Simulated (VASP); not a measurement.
# Bands of TiSe along high-symmetry lines, by element

TiSe in the hexagonal space group P6₃/mmc, with a = 3.606 Å and c = 6.302 Å. A PBEsol calculation by VASP (10 × 10 × 5 k-points). The size of the dots shows how much of each state lies on each element, as shares of the weight projected on atoms.

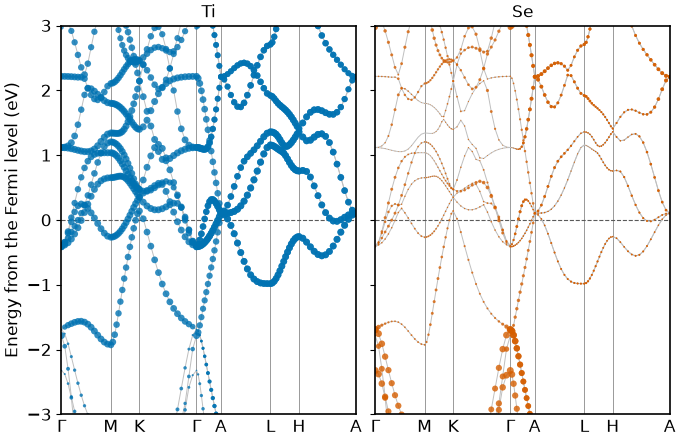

Within 0.3 eV of the Fermi level the states on these lines have 92 % of their weight on Ti and 8 % on Se. The run leaves out spin–orbit coupling, which splits some of these bands by up to a few tenths of an eV.

The run (VASP, SCF and bands, PBEsol, TiSe, 4 atoms, k-mesh 10×10×5, cutoff 400 eV) took 25 s on 4 MPI ranks of Intel Xeon 6975P-C (Granite Rapids), shared host.
